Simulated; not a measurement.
# InSe: absorption of a single sheet

A sheet of InSe, a = 4.084 Å in the plane. Its cell was built from a single layer of GaSe, with all Ga replaced by In. The response was computed with PBE, for independent particles, on a mesh of 24 × 24 × 1 k-points, with Gaussian lines of 0.17 eV full width. The curve is for a free sheet in a vacuum, with light falling on it at a right angle.

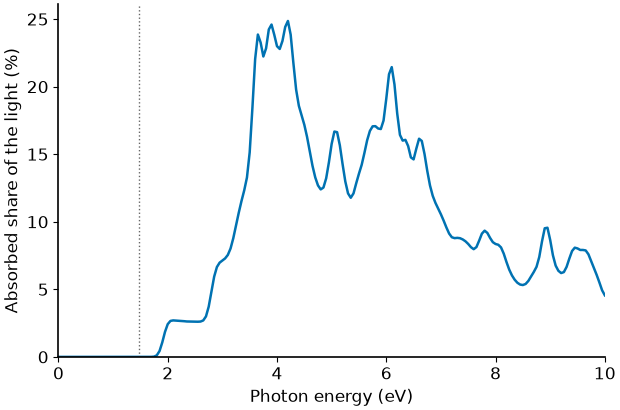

The dotted line marks the smallest vertical gap on the mesh, 1.47 eV. Absorption sets in only near 1.9 eV, since the transitions below are too weak for a field in the plane. In the range drawn absorption is strongest at 4.2 eV, where the sheet takes up 24.9 % of the light. The first maximum lies at 3.7 eV with 23.9 %. At 2 eV it absorbs 2.4 %.

The attraction between electron and hole, which binds excitons especially strongly in sheets, is left out. Local fields are left out too. PBE as a rule gives too small a gap, which the missing attraction, strong in sheets, offsets in part. Spin–orbit coupling, sizeable for In, isn't included.

Cost of the run (SCF and optical response, PBE, InSe, 4 atoms, k-mesh 13×13×1, cutoff 420 eV, dense mesh 24×24×1): 88 s of wall time on 4 threads of Intel Xeon Platinum 8259CL at 2.50GHz (Skylake/Cascade Lake), shared host.
